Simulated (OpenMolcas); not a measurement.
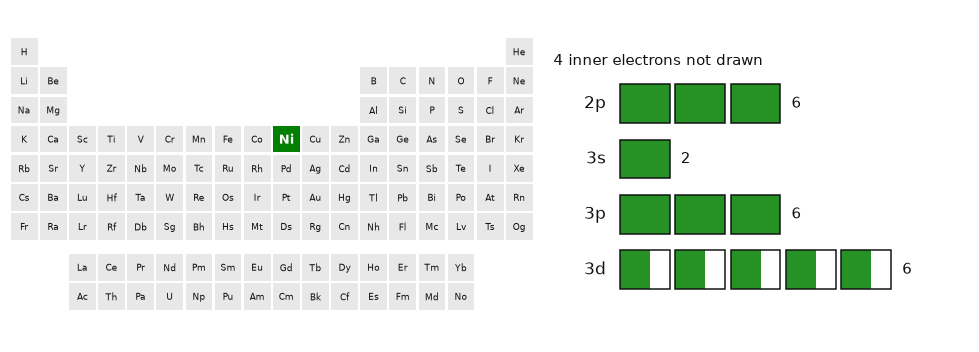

Left, the place of nickel in the periodic table; right, the outer shells of the leading configuration of the lowest level: a box for each of the 2l + 1 orbitals, shaded by the share of the shell that is filled, with the electron count at the right.

## Run report: Ni⁴⁺, multiconfigurational calculation (part 1 of 2)

Ni⁴⁺, among 6 point charges of −1 e at 2.15 Å, trigonal antiprism (D3d), axial distortion 0.82, whose field is part of the energies. Computed at this level: state-averaged CASSCF, active space 6 electrons in the shell 3d, basis ANO-RCC-VDZP, DKH2 scalar Hamiltonian, spin-orbit coupling by RASSI with atomic mean-field integrals (OpenMolcas).

### Input file
```
&GATEWAY
Coord
1

Ni 0.0 0.0 0.0
Basis=ANO-RCC-VDZP
Group=XYZ
NoMove
AngMom=0.0 0.0 0.0
AMFI
XField
3 Angstrom 0
0.000000 1.517177 1.523376 -1.000000
1.313914 -0.758589 1.523376 -1.000000
1.313914 0.758589 -1.523376 -1.000000
&SEWARD
&RASSCF
FileOrb=start.orb
Symmetry=1
Spin=5
nActEl=6 0 0
Inactive=3 6
Ras2=5 0
CIRoot=5 5 1
SDav=5
CIMx=300
Iter=120 100
PrWF=0.3
OrbListing=Nothing
MaxOrb=0
>>> COPY $Project.JobIph JOB001
&RASSCF
FileOrb=start.orb
Symmetry=1
Spin=3
nActEl=6 0 0
Inactive=3 6
Ras2=5 0
CIRoot=45 45 1
SDav=45
CIMx=300
Iter=120 100
PrWF=0.3
OrbListing=Nothing
MaxOrb=0
>>> COPY $Project.JobIph JOB002
&RASSCF
FileOrb=start.orb
Symmetry=1
Spin=1
nActEl=6 0 0
Inactive=3 6
Ras2=5 0
CIRoot=50 50 1
SDav=50
CIMx=300
Iter=120 100
PrWF=0.3
OrbListing=Nothing
MaxOrb=0
>>> COPY $Project.JobIph JOB003
&RASSI
NrOfJobIphs=3 5 45 50
1 2 3 4 5
1 2 3 4 5 6 7 8 9 10 11 12 13 14 15 16 17 18 19 20 21 22 23 24 25 26 27
28 29 30 31 32 33 34 35 36 37 38 39 40 41 42 43 44 45
1 2 3 4 5 6 7 8 9 10 11 12 13 14 15 16 17 18 19 20 21 22 23 24 25 26 27
28 29 30 31 32 33 34 35 36 37 38 39 40 41 42 43 44 45 46 47 48 49 50
IphNames
JOB001
JOB002
JOB003
EJob
SpinOrbit
DIPRint=1.0
SOCoupling=1000.0
Subsets=2
Property=9
'ANGMOM' 1 'ANGMOM' 2 'ANGMOM' 3 'MLTPL  1' 1 'MLTPL  1' 2 'MLTPL  1' 3
'AMFI' 1 'AMFI' 2 'AMFI' 3
SOProperty=3
'ANGMOM' 1 'ANGMOM' 2 'ANGMOM' 3
```

The file start.orb holds starting orbitals from an earlier step. A driver script formed the levels outside the program, from RASSI's spin-orbit matrix and the active-space energies, averaged over the components of each term or state.

Hardware: 1 CPU thread, shared host.

### The program's output (extracts)
```
--- SEWARD ---
Basis set label: NI.ANO-RCC...5S4P2D1F.

      Electronic valence basis set:
      ------------------
      Associated Effective Charge  28.000000 au
      Associated Actual Charge     28.000000 au
      Nuclear Model: Point charge

      Shell  nPrim  nBasis  Cartesian Spherical Contaminant
         s      21       5        X
         p      15       4        X
         d      10       2                 X
         f       6       1                 X
                  Relativistic Douglas-Kroll-Hess integrals:
                    - DKH order of Hamiltonian: 2
                    - DKH order of Properties : 0
                  Atomic mean-field integrals
--- RASSCF ---
Wave function specifications:
      -----------------------------

      Number of closed shell electrons          18
      Number of electrons in active shells       6
      Max number of holes in RAS1 space          0
      Max nr of electrons in RAS3 space          0
      Number of inactive orbitals                9
      Number of active orbitals                  5
      Number of secondary orbitals              20
      Spin quantum number                      2.0
      State symmetry                             1
Orbital specifications:
      -----------------------

      Symmetry species                           1   2
                                                ag  au
      Frozen orbitals                            0   0
      Inactive orbitals                          3   6
      Active orbitals                            5   0
      RAS1 orbitals                              0   0
      RAS2 orbitals                              5   0
      RAS3 orbitals                              0   0
      Secondary orbitals                         7  13
      Deleted orbitals                           0   0
      Number of basis functions                 15  19
      Number of CSFs                             5
      Number of root(s) required                 5
      Iter CI   SX   CI       RASSCF       Energy    max ROT     max BLB   max BLB  Level Ln srch  Step   QN
          iter iter root      energy       change     param      element    value   shift minimum  type update
 Nr of preliminary CI iterations:   1
      Total energies have been shifted. Add                -1000.00 au
        1   1    7    0  -520.01166697    0.00E+00  -2.07E-01*   5  12 1  8.61E-01*  0.00   0.00    SX    NO
        2   1    6    0  -520.86225056   -8.51E-01*  3.70E-02    4  10 2  4.09E-01*  0.00   0.00    SX    NO
        3   1    6    0  -520.89835872   -3.61E-02* -3.19E-02    6  12 2 -9.78E-02*  0.00   0.00    SX    NO
        4   1    6    0  -520.90559572   -7.24E-03*  1.71E-02    4  10 2  7.33E-02*  0.00   0.00    SX    NO
        5   1    6    0  -520.90779087   -2.20E-03*  6.30E-03    6  12 2 -4.05E-02*  0.00   0.63    QN   YES
        6   1    5    0  -520.90898784   -1.20E-03* -2.78E-04    6  12 2 -1.10E-03*  0.00   1.04    QN   YES
        7   1    3    0  -520.90898950   -1.67E-06*  3.90E-06    4  10 2  5.39E-05   0.00   1.00    QN   YES
        8   1    3    0  -520.90898951   -1.17E-09  -5.47E-07    4  10 2  6.61E-06   0.00   1.14    QN   YES
      Convergence after  8 iterations
        9   1    3    0  -520.90898951   -1.93E-11  -5.47E-07    6  10 1  4.61E-08   0.00   1.14    QN   YES
      Natural orbitals and occupation numbers for root  1
      sym 1:   1.000000   1.000000   1.000000   2.000000   1.000000
      Natural orbitals and occupation numbers for root  2
      sym 1:   2.000000   1.000000   1.000000   1.000000   1.000000
      Natural orbitals and occupation numbers for root  3
      sym 1:   1.000000   1.000000   1.000000   2.000000   1.000000
::    RASSCF root number  1 Total energy:  -1520.91571802
::    RASSCF root number  2 Total energy:  -1520.91571802
::    RASSCF root number  3 Total energy:  -1520.90455821
::    RASSCF root number  4 Total energy:  -1520.90455821
::    RASSCF root number  5 Total energy:  -1520.90439507
--- RASSCF ---
Wave function specifications:
      -----------------------------

      Number of closed shell electrons          18
      Number of electrons in active shells       6
      Max number of holes in RAS1 space          0
      Max nr of electrons in RAS3 space          0
      Number of inactive orbitals                9
      Number of active orbitals                  5
      Number of secondary orbitals              20
      Spin quantum number                      1.0
      State symmetry                             1
Orbital specifications:
      -----------------------

      Symmetry species                           1   2
                                                ag  au
      Frozen orbitals                            0   0
      Inactive orbitals                          3   6
      Active orbitals                            5   0
      RAS1 orbitals                              0   0
      RAS2 orbitals                              5   0
      RAS3 orbitals                              0   0
      Secondary orbitals                         7  13
      Deleted orbitals                           0   0
      Number of basis functions                 15  19
      Number of CSFs                            45
      Number of root(s) required                45
      Iter CI   SX   CI       RASSCF       Energy    max ROT     max BLB   max BLB  Level Ln srch  Step   QN
          iter iter root      energy       change     param      element    value   shift minimum  type update
 Nr of preliminary CI iterations:   1
      Total energies have been shifted. Add                -1000.00 au
        1   1    5    0  -520.70540020    0.00E+00   8.91E-03    6  13 1 -2.38E-02*  0.00   0.00    SX    NO
        2   1    5    0  -520.70603408   -6.34E-04* -3.54E-03    6  12 2 -1.88E-02*  0.00   0.00    SX    NO
        3   1    5    0  -520.70615079   -1.17E-04* -2.31E-03    6  12 2  8.85E-03*  0.00   0.00    SX    NO
        4   1    5    0  -520.70618977   -3.90E-05* -1.35E-03    6  12 2 -5.53E-03*  0.00   0.00    SX    NO
        5   1    5    0  -520.70620351   -1.37E-05* -5.02E-04    6  12 2  3.25E-03*  0.00   0.63    QN   YES
        6   1    3    0  -520.70621095   -7.44E-06*  1.04E-06    6  13 1 -4.18E-06   0.00   1.00    QN   YES
        7   1    2    0  -520.70621095   -2.25E-11  -2.86E-08    5  11 2 -2.37E-07   0.00   1.01    QN   YES
      Convergence after  7 iterations
        8   1    2    0  -520.70621095   -1.14E-12  -2.86E-08    6  12 2 -3.38E-08   0.00   1.01    QN   YES
      Natural orbitals and occupation numbers for root  1
      sym 1:   1.480873   0.906657   1.224939   0.906658   1.480873
      Natural orbitals and occupation numbers for root  2
      sym 1:   1.579730   1.034928   1.123484   0.837541   1.424317
      Natural orbitals and occupation numbers for root  3
      sym 1:   1.583649   1.017740   1.135786   0.844136   1.418689
::    RASSCF root number  1 Total energy:  -1520.77985068
::    RASSCF root number  2 Total energy:  -1520.77948119
::    RASSCF root number  3 Total energy:  -1520.77948119
::    RASSCF root number  4 Total energy:  -1520.77887465
::    RASSCF root number  5 Total energy:  -1520.77885369
::    RASSCF root number  6 Total energy:  -1520.77885369
::    RASSCF root number  7 Total energy:  -1520.77740537
::    RASSCF root number  8 Total energy:  -1520.77667835
::    RASSCF root number  9 Total energy:  -1520.77667835
::    RASSCF root number 10 Total energy:  -1520.77311435
::    RASSCF root number 11 Total energy:  -1520.77311435
::    RASSCF root number 12 Total energy:  -1520.76296427
::    RASSCF root number 13 Total energy:  -1520.76296427
::    RASSCF root number 14 Total energy:  -1520.76234136
::    RASSCF root number 15 Total energy:  -1520.75796791
::    RASSCF root number 16 Total energy:  -1520.75771958
::    RASSCF root number 17 Total energy:  -1520.75768584
::    RASSCF root number 18 Total energy:  -1520.75768584
::    RASSCF root number 19 Total energy:  -1520.75490908
::    RASSCF root number 20 Total energy:  -1520.75488272
::    RASSCF root number 21 Total energy:  -1520.75488271
::    RASSCF root number 22 Total energy:  -1520.74362104
::    RASSCF root number 23 Total energy:  -1520.74362104
::    RASSCF root number 24 Total energy:  -1520.74330199
::    RASSCF root number 25 Total energy:  -1520.74169560
::    RASSCF root number 26 Total energy:  -1520.74169560
::    RASSCF root number 27 Total energy:  -1520.74084468
::    RASSCF root number 28 Total energy:  -1520.74084468
::    RASSCF root number 29 Total energy:  -1520.74025514
::    RASSCF root number 30 Total energy:  -1520.73983902
--- RASSCF ---
Wave function specifications:
      -----------------------------

      Number of closed shell electrons          18
      Number of electrons in active shells       6
      Max number of holes in RAS1 space          0
      Max nr of electrons in RAS3 space          0
      Number of inactive orbitals                9
      Number of active orbitals                  5
      Number of secondary orbitals              20
      Spin quantum number                      0.0
      State symmetry                             1
Orbital specifications:
      -----------------------

      Symmetry species                           1   2
                                                ag  au
      Frozen orbitals                            0   0
      Inactive orbitals                          3   6
      Active orbitals                            5   0
      RAS1 orbitals                              0   0
      RAS2 orbitals                              5   0
      RAS3 orbitals                              0   0
      Secondary orbitals                         7  13
      Deleted orbitals                           0   0
      Number of basis functions                 15  19
      Number of CSFs                            50
      Number of root(s) required                50
      Iter CI   SX   CI       RASSCF       Energy    max ROT     max BLB   max BLB  Level Ln srch  Step   QN
          iter iter root      energy       change     param      element    value   shift minimum  type update
 Nr of preliminary CI iterations:   1
      Total energies have been shifted. Add                -1000.00 au
        1   1    5    0  -520.60522727    0.00E+00   3.94E-03    8  15 1 -1.05E-02*  0.00   0.00    SX    NO
        2   1    5    0  -520.60538578   -1.59E-04* -1.60E-03    6  12 2 -9.42E-03*  0.00   0.00    SX    NO
        3   1    5    0  -520.60541498   -2.92E-05* -1.05E-03    6  12 2  4.44E-03*  0.00   0.00    SX    NO
        4   1    5    0  -520.60542481   -9.83E-06* -6.10E-04    6  12 2 -2.79E-03*  0.00   0.00    SX    NO
        5   1    5    0  -520.60542828   -3.47E-06* -2.28E-04    6  12 2  1.64E-03*  0.00   0.63    QN   YES
        6   1    2    0  -520.60543018   -1.89E-06* -3.12E-07    8  15 1 -1.14E-06   0.00   1.00    QN   YES
        7   1    2    0  -520.60543018   -1.14E-12  -2.19E-08    6  12 2 -1.63E-07   0.00   0.64    QN   YES
      Convergence after  7 iterations
        8   1    2    0  -520.60543018   -2.50E-12  -2.19E-08    6  12 2 -1.51E-08   0.00   0.64    QN   YES
      Natural orbitals and occupation numbers for root  1
      sym 1:   0.710851   1.567321   1.443655   0.710851   1.567321
      Natural orbitals and occupation numbers for root  2
      sym 1:   1.744629   1.520044   1.074905   0.719641   0.940780
      Natural orbitals and occupation numbers for root  3
      sym 1:   1.078729   1.505280   0.949394   0.713821   1.752776
::    RASSCF root number  1 Total energy:  -1520.71698400
::    RASSCF root number  2 Total energy:  -1520.71625691
::    RASSCF root number  3 Total energy:  -1520.71625690
::    RASSCF root number  4 Total energy:  -1520.71448733
::    RASSCF root number  5 Total energy:  -1520.71448733
::    RASSCF root number  6 Total energy:  -1520.71255273
::    RASSCF root number  7 Total energy:  -1520.71220640
::    RASSCF root number  8 Total energy:  -1520.70961238
::    RASSCF root number  9 Total energy:  -1520.70961238
::    RASSCF root number 10 Total energy:  -1520.70655095
::    RASSCF root number 11 Total energy:  -1520.70655095
::    RASSCF root number 12 Total energy:  -1520.70620678
::    RASSCF root number 13 Total energy:  -1520.70620054
::    RASSCF root number 14 Total energy:  -1520.70178942
::    RASSCF root number 15 Total energy:  -1520.70147628
::    RASSCF root number 16 Total energy:  -1520.70147628
::    RASSCF root number 17 Total energy:  -1520.70126999
::    RASSCF root number 18 Total energy:  -1520.69975760
::    RASSCF root number 19 Total energy:  -1520.69975760
::    RASSCF root number 20 Total energy:  -1520.69715690
::    RASSCF root number 21 Total energy:  -1520.69715690
::    RASSCF root number 22 Total energy:  -1520.69637175
::    RASSCF root number 23 Total energy:  -1520.66747876
::    RASSCF root number 24 Total energy:  -1520.65122962
::    RASSCF root number 25 Total energy:  -1520.64960479
::    RASSCF root number 26 Total energy:  -1520.64960479
::    RASSCF root number 27 Total energy:  -1520.64516890
::    RASSCF root number 28 Total energy:  -1520.64516890
::    RASSCF root number 29 Total energy:  -1520.61367454
::    RASSCF root number 30 Total energy:  -1520.61186527
```

(Continued in part 2.) Outcome of the run: converged.

Time and hardware: the OpenMolcas run behind this took 26 s on one thread (processor not recorded).
